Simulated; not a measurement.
**CH5BSSi: single points with varied inputs**

How do the results and run time of CH5BSSi respond when the settings are drawn wide?

Method: the settings change from run to run; program: unnamed code, Gaussian basis.

## Step 1: The molecule

An earlier PBE0-D4 in a triple-zeta def2 set relaxation fixed the geometry.

SMILES `BC([SiH3])=S`, 9 atoms, charge 0, spin multiplicity 1.

Atoms are counted from 1 here; the program's logs count them from 0.

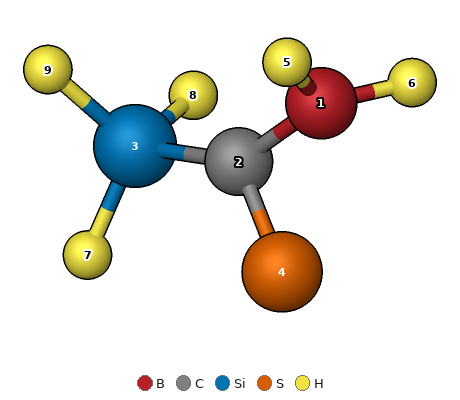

The geometry (boron red, carbon grey, silicon blue, sulfur orange, hydrogen yellow); atoms are numbered from 1 in the order of the file.

Geometry (Å):

```
B    -0.8144    1.1851   -0.9654
C     0.0733    0.0526   -0.4175
Si    0.5789   -0.9492    1.0722
S     0.5717   -0.0249   -1.9692
H    -0.4386    2.3155   -0.8489
H    -1.9460    0.9334   -1.2637
H     1.6123   -1.9458    0.7026
H    -0.6440   -1.6156    1.5857
H     1.0954    0.0026    2.0873
```

## Step 2: B2PLYP/STO-3G

in.yaml

```yaml
crystal:
  periodic: [false, false, false]
  atoms:
    - {symbol: B, position_ang: [-0.814441, 1.185079, -0.965420]}
    - {symbol: C, position_ang: [0.073328, 0.052610, -0.417495]}
    - {symbol: Si, position_ang: [0.578927, -0.949210, 1.072189]}
    - {symbol: S, position_ang: [0.571675, -0.024947, -1.969228]}
    - {symbol: H, position_ang: [-0.438588, 2.315533, -0.848883]}
    - {symbol: H, position_ang: [-1.946000, 0.933397, -1.263685]}
    - {symbol: H, position_ang: [1.612329, -1.945814, 0.702589]}
    - {symbol: H, position_ang: [-0.644030, -1.615556, 1.585684]}
    - {symbol: H, position_ang: [1.095399, 0.002610, 2.087251]}
basis:
  gaussian: {orbitals: STO-3G}
hamiltonian: {xc: {name: B2PLYP}}
output: {forces: true}
```

On the command line:

```
$ dft run in.yaml --threads 2 --pin off --events-out ev --progress --plain --max-ram 4352MiB
```

Output, shortened:

```text
Functional definition: B2PLYP
  name "B2PLYP"
  cite "Grimme, J. Chem. Phys. 124, 034108 (2006) doi:10.1063/1.2148954"
  cite "Becke, Phys. Rev. A 38, 3098 (1988) doi:10.1103/PhysRevA.38.3098"
  cite "Lee, Yang & Parr, Phys. Rev. B 37, 785 (1988) doi:10.1103/PhysRevB.37.785"
[...]
393 factors; integrals over basis functions are off by at most 7.1e-5 eV
[...]
mean field -20260.82519532 eV, -744.5715926475 hartree, gradient 3.3e-6 eV, S^2 0.000000; 0 other end points of the search recorded, 0 dependent functions left out
12 core orbitals not correlated: weight in the atoms' cores, before any rotation towards them, 1.000 or more for the frozen orbitals, at most 0.000 for the correlated occupied ones
reference -20260.82530743 eV, -744.5715967676 hartree; 11, 11 occupied and 10, 10 virtual orbitals, 393 factors
second order -7.00842754 eV of doubles, -0.00000000 eV of singles
[...]
Total energy: -20262.71758287 eV, -744.6411366072 hartree
Atom 0 at    -0.814441     1.185079    -0.965420 Å, force    -0.040366     0.206625    -0.534911 eV/Å
Atom 1 at     0.073328     0.052610    -0.417495 Å, force    -0.102949    -0.382391     1.653767 eV/Å
Atom 2 at     0.578927    -0.949210     1.072189 Å, force    -0.015547    -0.292936     0.996905 eV/Å
Atom 3 at     0.571675    -0.024947    -1.969228 Å, force    -0.174432     0.603488    -1.374174 eV/Å
Atom 4 at    -0.438588     2.315533    -0.848883 Å, force    -0.341079    -0.720418    -0.172005 eV/Å
Atom 5 at    -1.946000     0.933397    -1.263685 Å, force     0.753407     0.282638     0.128847 eV/Å
Atom 6 at     1.612329    -1.945814     0.702589 Å, force    -0.725919     0.688688     0.295737 eV/Å
Atom 7 at    -0.644030    -1.615556     1.585684 Å, force     0.957621     0.396131    -0.313410 eV/Å
Atom 8 at     1.095399     0.002610     2.087251 Å, force    -0.310736    -0.781825    -0.680754 eV/Å
Dipole moment:     0.355129    -0.421512     0.114162 e Å
```

Wall time 1.8 s (2 threads of Arm Neoverse V1, shared host).

Largest force 1.701 eV/Å, dipole 2.70 D.

## Step 3: LC-wPBE/x2c-TZVPPall

This run has atoms shaken by 0.03 Å, the search for lower states set to off.

in.yaml

```yaml
crystal:
  periodic: [false, false, false]
  atoms:
    - {symbol: B, position_ang: [-0.802308, 1.201227, -0.951029]}
    - {symbol: C, position_ang: [0.004985, 0.025994, -0.449890]}
    - {symbol: Si, position_ang: [0.528143, -0.958371, 1.047774]}
    - {symbol: S, position_ang: [0.583292, 0.027092, -1.977675]}
    - {symbol: H, position_ang: [-0.426592, 2.332778, -0.857021]}
    - {symbol: H, position_ang: [-1.980470, 0.989514, -1.286963]}
    - {symbol: H, position_ang: [1.594897, -1.975950, 0.653349]}
    - {symbol: H, position_ang: [-0.650840, -1.564048, 1.618952]}
    - {symbol: H, position_ang: [1.100942, 0.033013, 2.027959]}
basis:
  gaussian: {orbitals: x2c-TZVPPall}
hamiltonian: {xc: {name: LC-wPBE}}
scf: {lower_state_search: off}
output: {forces: true}
```

Same command.

Output, shortened:

```text
Functional definition: LC-wPBE
  name "LC-wPBE"
  cite "Vydrov & Scuseria, J. Chem. Phys. 125, 234109 (2006) doi:10.1063/1.2409292"
  cite "Heyd & Scuseria, J. Chem. Phys. 120, 7274 (2004) doi:10.1063/1.1668634"
  cite "Ernzerhof & Perdew, J. Chem. Phys. 109, 3313 (1998) doi:10.1063/1.476928"
  cite "Perdew, Burke & Ernzerhof, Phys. Rev. Lett. 77, 3865 (1996) doi:10.1103/PhysRevLett.77.3865"
  parent pbe
[...]
1239 factors; their error is unknown
397 factors; integrals over basis functions are off by at most 2.9e-5 eV
[...]
mean field -20547.24389977 eV, -755.0972858943 hartree, gradient 4.4e-6 eV, S^2 0.000000; 0 other end points of the search recorded, 0 dependent functions left out
[...]
reference -20547.24389978 eV, -755.0972858946 hartree; 23, 23 occupied and 193, 193 virtual orbitals, 1239 factors
Total energy: -20547.24389978 eV, -755.0972858946 hartree
Relativity: scalar
Atom 0 at    -0.802308     1.201227    -0.951029 Å, force    -1.444340     0.361028    -0.858579 eV/Å
Atom 1 at     0.004985     0.025994    -0.449890 Å, force     0.972587    -0.210015    -0.179159 eV/Å
Atom 2 at     0.528143    -0.958371     1.047774 Å, force     1.267789     0.106236    -0.190492 eV/Å
Atom 3 at     0.583292     0.027092    -1.977675 Å, force    -0.430601    -0.103473     0.659916 eV/Å
Atom 4 at    -0.426592     2.332778    -0.857021 Å, force     0.044797    -0.113028     0.228423 eV/Å
Atom 5 at    -1.980470     0.989514    -1.286963 Å, force     0.939207     0.138058     0.228895 eV/Å
Atom 6 at     1.594897    -1.975950     0.653349 Å, force    -0.643162     0.499500     0.224771 eV/Å
Atom 7 at    -0.650840    -1.564048     1.618952 Å, force    -0.519060    -0.367782     0.243216 eV/Å
Atom 8 at     1.100942     0.033013     2.027959 Å, force    -0.187216    -0.310526    -0.356991 eV/Å
Dipole moment:     0.188381    -0.307199     0.257749 e Å
Checks for a lower state left out: stability, starts, cluster_reference, orbital_swaps, neighbouring_geometries, increment
```

It took 3.9 s on 2 threads of Arm Neoverse V1, shared host; peak memory 0.34 GiB.

Largest force 1.719 eV/Å, dipole 2.13 D.

## Step 4: revPBE/pcseg-2

Options: atoms shaken by 0.15 Å.

in.yaml

```yaml
crystal:
  periodic: [false, false, false]
  atoms:
    - {symbol: B, position_ang: [-0.559195, 1.190442, -0.996458]}
    - {symbol: C, position_ang: [0.179946, 0.158552, -0.342224]}
    - {symbol: Si, position_ang: [0.374122, -0.933312, 1.053070]}
    - {symbol: S, position_ang: [0.634902, 0.082561, -1.730240]}
    - {symbol: H, position_ang: [-0.534931, 2.209275, -0.541103]}
    - {symbol: H, position_ang: [-1.830770, 0.912063, -1.112934]}
    - {symbol: H, position_ang: [1.749027, -1.918367, 0.836170]}
    - {symbol: H, position_ang: [-0.573837, -1.501272, 1.408692]}
    - {symbol: H, position_ang: [1.059671, -0.020237, 2.258389]}
basis:
  gaussian: {orbitals: pcseg-2}
hamiltonian: {xc: {name: revPBE}}
```

The command is unchanged.

Output:

```text
Functional definition: revPBE
  name "revPBE"
  cite "Zhang & Yang, Phys. Rev. Lett. 80, 890 (1998) doi:10.1103/PhysRevLett.80.890"
  cite "Perdew, Burke & Ernzerhof, Phys. Rev. Lett. 77, 3865 (1996) doi:10.1103/PhysRevLett.77.3865"
  parameter kappa = 1.245
  parameter beta = 0.06672455060314922
  exchange = pbe_x(kappa = kappa, mu = beta*pi^2/3)
  correlation = pbe_c(beta = beta)
1106 factors; their error is unknown
mean field evaluation 1: about -20479.7045 eV, gradient 8.8e1 eV
mean field evaluation 2: about -20382.5740 eV, gradient 1.9e2 eV
mean field evaluation 4: about -20499.6616 eV, gradient 7.4e0 eV
mean field evaluation 8: about -20499.8221 eV, gradient 7.6e-2 eV
mean field evaluation 16: about -20499.7562 eV, gradient 1.8e-4 eV
mean field -20499.75622996 eV, -753.3521462171 hartree, gradient 4.7e-5 eV, S^2 0.000000; 0 other end points of the search recorded, 0 dependent functions left out
reference -20499.75630083 eV, -753.3521488218 hartree; 23, 23 occupied and 175, 175 virtual orbitals, 1106 factors
Total energy: -20499.75630083 eV, -753.3521488218 hartree
```

Wall time 2.4 s (2 threads of Arm Neoverse V1, shared host).

## Step 5: r2SCAN0/def2-mTZVP

Set apart from the defaults: D3(BJ) dispersion.

in.yaml

```yaml
crystal:
  periodic: [false, false, false]
  atoms:
    - {symbol: B, position_ang: [-0.814441, 1.185079, -0.965420]}
    - {symbol: C, position_ang: [0.073328, 0.052610, -0.417495]}
    - {symbol: Si, position_ang: [0.578927, -0.949210, 1.072189]}
    - {symbol: S, position_ang: [0.571675, -0.024947, -1.969228]}
    - {symbol: H, position_ang: [-0.438588, 2.315533, -0.848883]}
    - {symbol: H, position_ang: [-1.946000, 0.933397, -1.263685]}
    - {symbol: H, position_ang: [1.612329, -1.945814, 0.702589]}
    - {symbol: H, position_ang: [-0.644030, -1.615556, 1.585684]}
    - {symbol: H, position_ang: [1.095399, 0.002610, 2.087251]}
basis:
  gaussian: {orbitals: def2-mTZVP}
hamiltonian: {xc: {name: r2SCAN0}, dispersion: d3bj}
output: {forces: true}
```

The command is unchanged.

Output, shortened:

```text
Warning: the engine holds no damping parameters fitted to this dispersion correction and functional, so the run takes those fitted to r2scan0 beside the three-body term, which d3bj leaves out (hamiltonian.dispersion, under Limitations)
Functional definition: r2SCAN0
  name "r2SCAN0"
  cite "Bursch, Neugebauer, Ehlert & Grimme, J. Chem. Phys. 156, 134105 (2022) doi:10.1063/5.0086040"
  cite "Furness, Kaplan, Ning, Perdew & Sun, J. Phys. Chem. Lett. 11, 8208 (2020) doi:10.1021/acs.jpclett.0c02405"
  cite "Furness, Kaplan, Ning, Perdew & Sun, J. Phys. Chem. Lett. 11, 9248 (2020) doi:10.1021/acs.jpclett.0c03077"
  parent r2scan
[...]
907 factors; integrals over basis functions are off by at most 9.9e-4 eV
[...]
mean field -20503.80742345 eV, -753.5010248320 hartree, gradient 2.2e-5 eV, S^2 0.000000; 0 other end points of the search recorded, 0 dependent functions left out
[...]
reference -20503.80743467 eV, -753.5010252444 hartree; 23, 23 occupied and 74, 74 virtual orbitals, 907 factors
Total energy: -20503.87776811 eV, -753.5036099507 hartree
Atom 0 at    -0.814441     1.185079    -0.965420 Å, force    -0.104460     0.081636     0.108453 eV/Å
Atom 1 at     0.073328     0.052610    -0.417495 Å, force    -0.148858     0.112156     0.167279 eV/Å
Atom 2 at     0.578927    -0.949210     1.072189 Å, force     0.008643    -0.048071     0.125730 eV/Å
Atom 3 at     0.571675    -0.024947    -1.969228 Å, force     0.169876    -0.080613    -0.345463 eV/Å
Atom 4 at    -0.438588     2.315533    -0.848883 Å, force    -0.048569    -0.136359    -0.017542 eV/Å
Atom 5 at    -1.946000     0.933397    -1.263685 Å, force     0.137383     0.034080     0.033279 eV/Å
Atom 6 at     1.612329    -1.945814     0.702589 Å, force    -0.069298     0.066566     0.023809 eV/Å
Atom 7 at    -0.644030    -1.615556     1.585684 Å, force     0.086753     0.040317    -0.030270 eV/Å
Atom 8 at     1.095399     0.002610     2.087251 Å, force    -0.031470    -0.069712    -0.065275 eV/Å
Dipole moment:     0.190447    -0.291646     0.279173 e Å
```

Wall time 3.9 s (2 threads of Arm Neoverse V1, shared host).

Largest force 0.393 eV/Å, dipole 2.14 D.

## Step 6: B2PLYP/cc-pVTZ

Set apart from the defaults: atoms shaken by 0.03 Å, high accuracy.

in.yaml

```yaml
crystal:
  periodic: [false, false, false]
  atoms:
    - {symbol: B, position_ang: [-0.853535, 1.203276, -0.985950]}
    - {symbol: C, position_ang: [0.044243, 0.049304, -0.430701]}
    - {symbol: Si, position_ang: [0.596936, -0.949977, 1.034731]}
    - {symbol: S, position_ang: [0.581814, -0.024212, -1.952429]}
    - {symbol: H, position_ang: [-0.428882, 2.301940, -0.852345]}
    - {symbol: H, position_ang: [-1.970354, 0.900345, -1.303200]}
    - {symbol: H, position_ang: [1.570151, -1.917753, 0.704533]}
    - {symbol: H, position_ang: [-0.632972, -1.588575, 1.536831]}
    - {symbol: H, position_ang: [1.102998, -0.002151, 2.089467]}
basis:
  gaussian: {orbitals: cc-pVTZ}
hamiltonian: {xc: {name: B2PLYP}}
accuracy: high
output: {forces: true}
```

Launched as before.

Output, shortened:

```text
Functional definition: B2PLYP
  name "B2PLYP"
  cite "Grimme, J. Chem. Phys. 124, 034108 (2006) doi:10.1063/1.2148954"
  cite "Becke, Phys. Rev. A 38, 3098 (1988) doi:10.1103/PhysRevA.38.3098"
  cite "Lee, Yang & Parr, Phys. Rev. B 37, 785 (1988) doi:10.1103/PhysRevB.37.785"
[...]
3466 factors; integrals over basis functions are off by at most 3.7e-9 eV
[...]
mean field -20493.96187288 eV, -753.1392075221 hartree, gradient 3.0e-8 eV, S^2 0.000000; 0 other end points of the search recorded, 0 dependent functions left out
12 core orbitals not correlated: weight in the atoms' cores, before any rotation towards them, 1.000 or more for the frozen orbitals, at most 0.000 for the correlated occupied ones
reference -20493.96190248 eV, -753.1392086100 hartree; 11, 11 occupied and 175, 175 virtual orbitals, 3466 factors
second order -19.13514914 eV of doubles, -0.00000000 eV of singles
[...]
Total energy: -20499.12839275 eV, -753.3290736253 hartree
Atom 0 at    -0.853535     1.203276    -0.985950 Å, force     0.001249    -0.556360     0.278037 eV/Å
Atom 1 at     0.044243     0.049304    -0.430701 Å, force    -0.292292     0.435606     0.677415 eV/Å
Atom 2 at     0.596936    -0.949977     1.034731 Å, force    -0.984347     1.122943     1.039605 eV/Å
Atom 3 at     0.581814    -0.024212    -1.952429 Å, force     0.395232    -0.111607    -1.258174 eV/Å
Atom 4 at    -0.428882     2.301940    -0.852345 Å, force    -0.190920     0.126104    -0.071865 eV/Å
Atom 5 at    -1.970354     0.900345    -1.303200 Å, force     0.240981     0.275363     0.007290 eV/Å
Atom 6 at     1.570151    -1.917753     0.704533 Å, force     0.987857    -0.900345    -0.420087 eV/Å
Atom 7 at    -0.632972    -1.588575     1.536831 Å, force    -0.056881    -0.131945     0.103082 eV/Å
Atom 8 at     1.102998    -0.002151     2.089467 Å, force    -0.100881    -0.259758    -0.355304 eV/Å
Dipole moment:     0.222759    -0.283944     0.205414 e Å
```

Wall time 61 s (2 threads of Arm Neoverse V1, shared host); peak memory 1.1 GiB.

Largest force 1.820 eV/Å, dipole 1.99 D.

(Continued in part 2 of 2.)
